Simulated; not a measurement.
GaAs

Input file:

```
crystal:
  lattice:
    - [1.9946630398, -3.4548577289, 0.0]
    - [0.0, 0.0, -6.5766879106]
    - [9.973315199, 3.4548577289, 0.0]
  atoms:
    - { symbol: Ga, position: [0.4444444444, 7.4628e-06, 0.1111111111] }
    - { symbol: Ga, position: [0.7777777778, 7.4628e-06, 0.4444444444] }
    - { symbol: Ga, position: [0.1111111111, 7.4628e-06, 0.7777777778] }
    - { symbol: Ga, position: [0.8888888889, 0.5000074628, 0.2222222222] }
    - { symbol: Ga, position: [0.2222222222, 0.5000074628, 0.5555555556] }
    - { symbol: Ga, position: [0.5555555556, 0.5000074628, 0.8888888889] }
    - { symbol: As, position: [0.4444444444, 0.6259925372, 0.1111111111] }
    - { symbol: As, position: [0.7777777778, 0.6259925372, 0.4444444444] }
    - { symbol: As, position: [0.1111111111, 0.6259925372, 0.7777777778] }
    - { symbol: As, position: [0.8888888889, 0.1259925372, 0.2222222222] }
    - { symbol: As, position: [0.2222222222, 0.1259925372, 0.5555555556] }
    - { symbol: As, position: [0.5555555556, 0.1259925372, 0.8888888889] }
basis:
  ecutwfc: 420
kpoints:
  mp_grid: { grid: [9, 5, 4] }
hamiltonian:
  xc: pbesol
  pseudopotentials: { kind: paw, paw: { folder: soft_1 } }
scf:
  occupations: { method: gaussian, width: 0.05 }
output:
  forces: true
  stress: true
  eigenvalues: true
  write_density: true
  write_potential: true
  elf: true
  volumetric_format: npy
```

Run with:

```sh
dft run input.yaml --threads 2 --pin off --max-ram 4096MiB --backend cpu --events-out ev --progress --plain --runs-dir out
```

Space group P6₃mc; a structure from a database of computed crystals, not necessarily the ambient phase; PAW files of the earlier set (soft_1).

Level of theory: DFT PBEsol, scalar-relativistic, plane waves, PAW.

In a PAW calculation such maps are meaningful between the atoms, not at the nuclei.

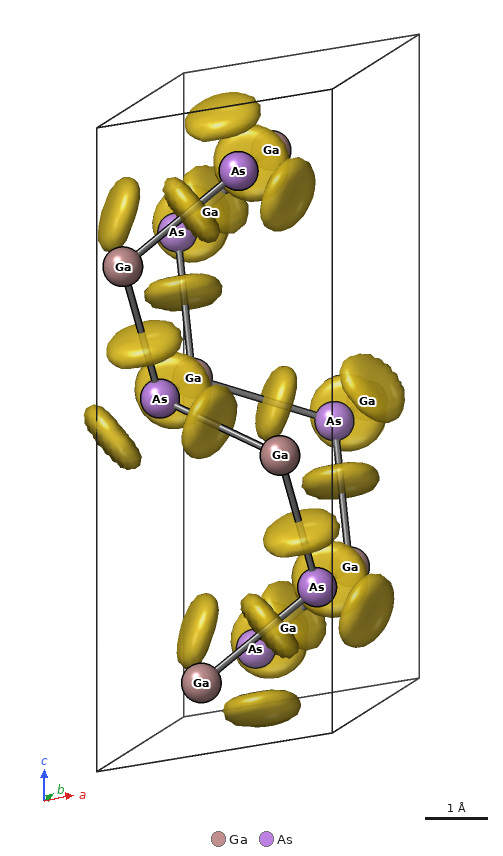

Figure 1. Isosurface of the ELF at 0.7 (yellow), seen slightly off an axis. Only the valence region is drawn (cores and ρ < 0.01 e/Å³ removed). Sticks mark near contacts.

Describe the localisation domains.

The surface consists of 24 regions between bonded As–Ga atoms (shared pairs), counted in one cell of 12 atoms. Regions shared between cells count once. Profiles from the grid: Ga–As (2.45 Å): the ELF peaks at about 0.80 between the atoms: a shared electron pair.

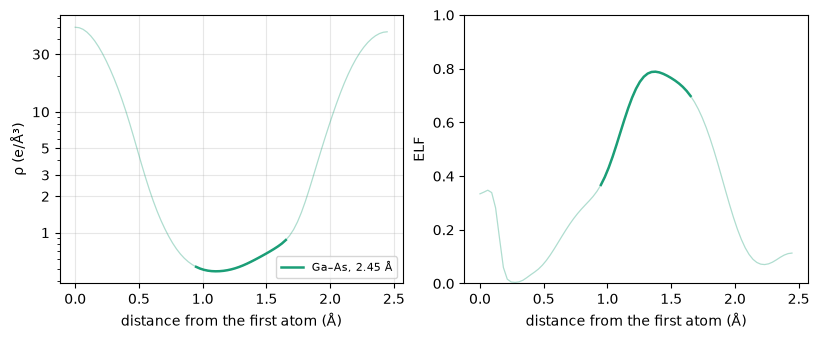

Figure 2. Valence pseudo-density and ELF along straight lines between neighbouring atoms. Thin, pale parts lie inside the atomic spheres.

What kind of bonding do the profiles show?

Ga–As (2.45 Å): ρ is about 0.5 e/Å³ halfway; the ELF peaks at about 0.80 between the atoms: a covalent bond.

Does the calculation give a band gap?

It is gapped, with a Kohn–Sham gap of 0.43 eV on the k-point mesh, an upper bound to the gap of this method.

Run time: the PBEsol single point behind this (12 atoms in its input) took 4 min (wall time) on 2 threads of Arm Neoverse N1, with a peak memory of 1.3 GiB. The host was shared, and the program was a development build.
